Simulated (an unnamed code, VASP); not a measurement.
# ZnS: VASP beside the unnamed code, part 2 of 2

One calculation is typed for both programs; each brings its own data sets and cutoff. How far apart do they land?

VASP 6.6.1 and the unnamed code.

So far: Set-up; VASP: single point, PBEsol.

The database entry behind the starting cell differs from later determinations by our own check (about 0.4 % short), so it need not match the best structure at ambient conditions.

## (3) the unnamed code: single point, PBEsol

Level of this step: the unnamed code beside VASP: Kohn-Sham DFT, plane waves, PBEsol (unnamed code).

The unnamed code runs on its default PAW (the set named soft_2) files.

The same cell, functional, mesh and smearing now go to the unnamed code, which takes its cutoff from its data sets.

File input.yaml:

```yaml
crystal:
  lattice:
    - [7.6219975631, 0.0, 0.0]
    - [0.0, 6.234, 0.0]
    - [0.0, 0.0, 22.4005623451]
  atoms:
    - { symbol: Zn, position: [0.5, 0.0, 0.34418779] }
    - { symbol: Zn, position: [0.0, 0.0, 0.34418779] }
    - { symbol: Zn, position: [0.75, 0.5, 0.39329997] }
    - { symbol: Zn, position: [0.25, 0.5, 0.39329997] }
    - { symbol: Zn, position: [0.75, 0.9862139945, 0.4949648313] }
    - { symbol: Zn, position: [0.25, 0.9862139945, 0.4949648313] }
    - { symbol: Zn, position: [0.0, 0.4322648021, 0.5162548073] }
    - { symbol: Zn, position: [0.5, 0.4322648021, 0.5162548073] }
    - { symbol: S, position: [0.5, 0.615, 0.34418779] }
    - { symbol: S, position: [0.0, 0.615, 0.34418779] }
    - { symbol: S, position: [0.75, 0.115, 0.39329997] }
    - { symbol: S, position: [0.25, 0.115, 0.39329997] }
    - { symbol: S, position: [0.75, 0.6103680967, 0.4944202599] }
    - { symbol: S, position: [0.25, 0.6103680967, 0.4944202599] }
    - { symbol: S, position: [0.0, 0.0930912447, 0.5432230838] }
    - { symbol: S, position: [0.5, 0.0930912447, 0.5432230838] }
hamiltonian:
  xc: pbesol
  pseudopotentials: { kind: paw }
kpoints:
  mp_grid: { grid: [2, 3, 1] }
scf:
  occupations: { method: gaussian, width: 0.05 }
  n_extra_bands: 8
efield:
  axis: 3
  dipole_correction: true
  ramp_width: 0.04
output:
  forces: true
  eigenvalues: true
```

Command:

```console
> dft run input.yaml --threads 4 --pin off --max-ram 9216MiB --backend cpu --events-out ev --progress --plain --runs-dir out
```

Numbers of over 12 decimals in the logs are rounded to 6 here.

What it wrote:

```text
scf.n_extra_bands = 8 over 72 filled bands (N_el = 144.0): the run solves 80 bands
Engine: dft, aarch64-unknown-linux-gnu
Pseudopotentials: kind: paw
Pseudopotential: Zn, paw, valence charge 12, recommended cutoff 420 eV (normal), Zn.paw
Pseudopotential: S, paw, valence charge 6, recommended cutoff 420 eV (normal), S.paw
Functional definition: PBEsol
  exchange = pbesol_x
  correlation = pbesol_c
Crystal: 16 atoms, lattice volume = 1064.375 Å³
Basis set: ecut = 420 eV, 20887 PW (Γ), exchange–correlation on 108×90×300 points (8 copies of the dense FFT grid, shifted against one another)
Bands: 80, of which v1, the nominal top of the filled ones, is band 72 counted from 1 (71 counted from 0)
Symmetry: 4 space group operations
Space group: Pm (ITA 6), of the structure as read, at distance tolerance 1.0e-4 Å
k-points: 4 of 6 (time reversal used)
Non-local potential: Zn, projectors of the file, l = 0: 2, l = 1: 2, l = 2: 3, l = 3: 1
Non-local potential: S, projectors of the file, l = 0: 2, l = 1: 2, l = 2: 2
PAW form: soft (Blöchl's): semilocal exchange-correlation on the pseudo side does not see the compensation charge
PAW frozen core: Zn, regenerated for the run's functional, and the local potential with it (the file was generated under x = pbe(κ = 0.804, μ = 0.219515), c = pbe(β = 0.066725))
PAW frozen core: S, regenerated for the run's functional, and the local potential with it (the file was generated under x = pbe(κ = 0.804, μ = 0.219515), c = pbe(β = 0.066725))
PAW one-centre angular grid: Zn, 590 points (default); XC on 64 Gauss nodes
PAW one-centre angular grid: S, 110 points (default); XC on 64 Gauss nodes
Initial density: superposition of atomic densities (neutral atoms: chi_scale 0, normalization atom), corrected by the library's trained network
Initial wavefunctions: pseudopotential atomic-orbital guess
Functional: x = pbesol(κ = 0.804, μ = 0.123457), c = pbesol(β = 0.046)
SCF iter   1: F=—  HF=-33335.473099 eV  |F-HF|=—  |Δ(HF+E_count)|=         —  Δρ=2.63e-3  dr2=1.03e-1  ethr=1.77e-3  p=-0.103 e·Å  D=-1.75e-2 V/Å  ΔV_dip=0.39 eV  dr2_dipole=1.43e-3  V_vac-E_F(+/−)=4.88/4.49 eV  ⟨swp⟩=9.8  Hψ=1679  notcnv=0  defer=1
efield: sawtooth ramp at fractional position 0.9237 (placed from the atoms, in the widest stretch of the axis that holds none; the zero of the levels goes with the place), width 0.0400; the density the first Hamiltonian is built on has a dipole p = -0.103 e·Å; the dipole correction subtracts the counter field D = -1.75e-2 V/Å, which shifts the + side's vacuum level by +0.39 eV against the − side's; the planar-averaged density in the ramp window peaks in size at 7.7e-7 e/Å³
preconditioner: auto → Resta (q_TF=auto, 1.955 Å⁻¹)  ε∞=3.3  [insulator: Δε(μ)=1.609 eV  Ē_g=9.101 eV  σ=0.050 eV  W_gap=1.00  n_scr=130 (ndim 8)  ℏωp=13.7 eV  f_vac=0.664  D(μ)=0.00/eV (n_scr^D=0)  ε∞_Penn≈3.3  vacuum switching on, ρ_ref=6.0e-3 e/Å³]
SCF iter   2: F=—  HF=-33335.450934 eV  |F-HF|=—  |Δ(HF+E_count)|=   2.22e-2  Δρ=8.20e-4  dr2=1.28e-2  ethr=7.14e-5  p=-0.122 e·Å  D=-2.08e-2 V/Å  ΔV_dip=0.47 eV  dr2_dipole=2.55e-4  V_vac-E_F(+/−)=4.97/4.50 eV  ⟨swp⟩=2.0  Hψ=649  notcnv=0  defer=7
SCF iter   3: F=—  HF=-33335.449632 eV  |F-HF|=—  |Δ(HF+E_count)|=   1.30e-3  Δρ=6.70e-4  dr2=3.10e-3  ethr=8.91e-6  p=-0.134 e·Å  D=-2.28e-2 V/Å  ΔV_dip=0.51 eV  dr2_dipole=2.37e-5  V_vac-E_F(+/−)=4.99/4.48 eV  ⟨swp⟩=2.0  Hψ=600  notcnv=0  defer=7
SCF iter   4: F=—  HF=-33335.448633 eV  |F-HF|=—  |Δ(HF+E_count)|=   9.99e-4  Δρ=1.74e-4  dr2=2.79e-4  ethr=2.16e-6  p=-0.137 e·Å  D=-2.33e-2 V/Å  ΔV_dip=0.52 eV  dr2_dipole=5.18e-6  V_vac-E_F(+/−)=5.00/4.48 eV  ⟨swp⟩=2.0  Hψ=565  notcnv=0  defer=7
SCF iter   5: F=—  HF=-33335.448717 eV  |F-HF|=—  |Δ(HF+E_count)|=   8.39e-5  Δρ=5.10e-5  dr2=4.50e-5  ethr=1.94e-7  p=-0.140 e·Å  D=-2.38e-2 V/Å  ΔV_dip=0.53 eV  dr2_dipole=9.48e-8  V_vac-E_F(+/−)=5.00/4.47 eV  ⟨swp⟩=2.0  Hψ=568  notcnv=0  defer=7
SCF iter   6: F=—  HF=-33335.448756 eV  |F-HF|=—  |Δ(HF+E_count)|=   3.90e-5  Δρ=1.98e-5  dr2=3.91e-6  ethr=3.12e-8  p=-0.141 e·Å  D=-2.39e-2 V/Å  ΔV_dip=0.54 eV  dr2_dipole=2.83e-7  V_vac-E_F(+/−)=5.00/4.47 eV  ⟨swp⟩=2.0  Hψ=597  notcnv=0  defer=7
SCF iter   7: F=—  HF=-33335.448760 eV  |F-HF|=—  |Δ(HF+E_count)|=   4.21e-6  Δρ=1.53e-5  dr2=2.01e-6  ethr=2.72e-9  p=-0.141 e·Å  D=-2.40e-2 V/Å  ΔV_dip=0.54 eV  dr2_dipole=8.90e-8  V_vac-E_F(+/−)=5.00/4.46 eV  ⟨swp⟩=2.0  Hψ=578  notcnv=0  defer=7
SCF iter   8: F=—  HF=-33335.448760 eV  |F-HF|=—  |Δ(HF+E_count)|=   3.83e-7  Δρ=3.17e-6  dr2=1.31e-7  ethr=1.39e-9  p=-0.141 e·Å  D=-2.40e-2 V/Å  ΔV_dip=0.54 eV  dr2_dipole=6.79e-11  V_vac-E_F(+/−)=5.00/4.46 eV  ⟨swp⟩=2.0  Hψ=569  notcnv=0  defer=7
SCF iter   9: F=-33335.448760 eV  HF=-33335.448760 eV  |F-HF|=1.17e-8  |Δ(HF+E_count)|=   4.74e-8  Δρ=1.19e-6  dr2=1.90e-8  ethr=6.94e-11  p=-0.141 e·Å  D=-2.40e-2 V/Å  ΔV_dip=0.54 eV  dr2_dipole=3.84e-9  V_vac-E_F(+/−)=5.00/4.46 eV  ⟨swp⟩=13.2  Hψ=1452  notcnv=0
SCF 1 converged in 9 iterations: F = -33335.448760 eV  dr2 = 1.90e-8
  greatest PAW one-centre occupation: 0.985 electrons in one spin orbital (limit 2), on the Zn atom at site 1 (counted from 0), in its partial waves of l = 2
SCF converged after 9 iterations
Free energy (F): -33335.448760 eV
Harris-Foulkes:  -33335.448760 eV  (|F-HF|=1.17e-8)
Internal energy: -33335.448760 eV  (E = F + TS)
E sigma→0 (E₀):  -33335.448760 eV
Fermi energy:    -1.369378 eV
Dipole field:    D = -0.024052 V/Å  (p = -0.141476 e·Å, saw-weighted, corrected)
Work function:   Φ+ = 5.0023 eV   Φ− = 4.4636 eV
Levels:          The Fermi level and band energies are counted from a zero that moves with the ramp; work functions are not
--- Per-component energies (eV) ---
  E_band       = -1120.583820
  E_kinetic    = 1898.206806
  E_local      = -96181.457511  (includes V_loc(G=0)·N_el)
  E_nonlocal   = 5153.192246
  E_hartree    = 46166.456996
  E_xc         = -1849.230850
  E_vxc        = -1111.904075  (∫ρ·V_xc dr)
  E_paw        = -19002.043341  (= ΣΔE_a)
  E_vpaw       = -3211.191473  (= ΣTr[D̂ρ^β])
  E_aug_tail   = -0.002881  (compensation charges beyond the density's cutoff)
  E_efield     = 0.001701  (sawtooth field / dipole correction)
  E_vefield    = -0.332272  (∫n·V_field dr)
  E_ewald      = 30472.553640
  E_core_change = 6.874434  (= ΣΔE_core)
  E_smearing   = -0.000000  (= −TS)
  E_closure    = 0.000000  (closes the sum)
  Σ components = -33335.448760   (vs F -33335.448760, Δ=0.00e0)
--- Forces (eV/Å), atoms counted from 1 ---
  atom   1  Zn     0.00000000    -1.24611318     1.29872439
  atom   2  Zn     0.00000000    -1.24611318     1.29872439
  atom   3  Zn     0.00000000     0.27032392    -0.37184866
  atom   4  Zn     0.00000000     0.27032392    -0.37184866
  atom   5  Zn     0.00000000     0.00088745    -0.01273286
  atom   6  Zn    -0.00000000     0.00088745    -0.01273286
  atom   7  Zn    -0.00000000    -0.01875622     0.02070047
  atom   8  Zn    -0.00000000    -0.01875622     0.02070047
  atom   9  S      0.00000000     0.55976175    -0.22316951
  atom  10  S      0.00000000     0.55976175    -0.22316951
  atom  11  S     -0.00000000     0.43794699    -0.65752039
  atom  12  S     -0.00000000     0.43794699    -0.65752039
  atom  13  S      0.00000000    -0.00612574    -0.01406942
  atom  14  S     -0.00000000    -0.00612574    -0.01406942
  atom  15  S      0.00000000     0.00207982    -0.04005112
  atom  16  S     -0.00000000     0.00207982    -0.04005112
  max |Σ_I F_I| component: 6.58e-5 eV/Å
--- Band table (eV) ---
  k-point 0: bands = [... 68 lower, -2.8430, -2.6949, -2.4654, -2.2084, -0.5303, 0.1207, 0.7018, 1.4100, ... 4 higher]
  k-point 1: bands = [... 68 lower, -2.9275, -2.7893, -2.6247, -2.4709, -0.0280, 0.0520, 1.0202, 1.4092, ... 4 higher]
  k-point 2: bands = [... 68 lower, -3.1355, -3.1355, -2.5961, -2.5961, 0.0032, 0.0032, 1.6790, 1.6790, ... 4 higher]
  k-point 3: bands = [... 68 lower, -3.1337, -3.1337, -2.6577, -2.6577, 0.1368, 0.1368, 1.7652, 1.7652, ... 4 higher]
```

Wall time 11 s (4 threads of Arm Neoverse V2, shared host); peak memory 1.7 GiB; 37 s of CPU time.

In the SCF lines HF is the Harris–Foulkes energy and dr2 the Hartree energy of the density residual, in eV; the loop may stop once dr2 is under the threshold and the program's other checks hold. Hψ counts applications of the Hamiltonian.

## (4) Differences

Known differences besides the PAW data sets themselves: the cutoff is 420 eV in the unnamed code and 400 eV in VASP (PREC = Normal, projectors in real space); the unnamed code makes its cores anew for this functional, VASP keeps those of its PBE data sets; VASP leaves aspherical gradient terms in its spheres out (LASPH is not set), the unnamed code keeps them. Total energies have different zeros and are not compared.

Compared:

| quantity | unnamed code | VASP | difference |
| --- | --- | --- | --- |
| gap on the k mesh (eV) | 1.678 | 1.665 | +0.013 |

Forces on 10 of the 16 atoms, picked by the larger force of the two programs (eV/Å; atoms numbered as in POSCAR):

| atom | unnamed code x, y, z | VASP x, y, z |
| --- | --- | --- |
| Zn1 | 0.000, -1.246, 1.299 | 0.000, -1.245, 1.293 |
| Zn2 | 0.000, -1.246, 1.299 | 0.000, -1.245, 1.293 |
| Zn3 | 0.000, 0.270, -0.372 | 0.000, 0.276, -0.375 |
| Zn4 | 0.000, 0.270, -0.372 | 0.000, 0.276, -0.375 |
| S9 | 0.000, 0.560, -0.223 | 0.000, 0.557, -0.247 |
| S10 | 0.000, 0.560, -0.223 | 0.000, 0.557, -0.247 |
| S11 | 0.000, 0.438, -0.658 | 0.000, 0.435, -0.652 |
| S12 | 0.000, 0.438, -0.658 | 0.000, 0.435, -0.652 |
| S15 | 0.000, 0.002, -0.040 | 0.000, -0.011, -0.011 |
| S16 | 0.000, 0.002, -0.040 | 0.000, -0.011, -0.011 |

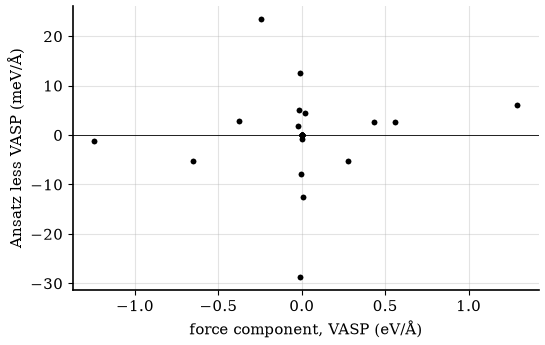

Difference of the force components against their size.

The forces differ by 8.9 meV/Å r.m.s., which is 2.1 % of the r.m.s. force of 0.43 eV/Å (both taken over all components).

## (5) Summary of results

```
r.m.s. force difference (single point, PBEsol) : 2.1 % of the r.m.s. force
```

**Reading.** The r.m.s. force difference is 2.1 % of the r.m.s. force (single point, PBEsol), within the 3 % picked in this series as the mark of a large difference. Differences of this kind measure data sets and numerical settings, not the functional's error against experiment.

[Lines on the potential files, build, host, timing and source positions are cut from VASP's logs without a mark.]

[Logs are printed without paths, hosts, clocks, repeated set-up lines and the standing remarks that a program may print on its own settings, such as how far it seeks lower states.]

[Hosts, paths, dates, database ids (printed as entryN), source tags and the programs' standing remarks are cut or masked in the printed files.]
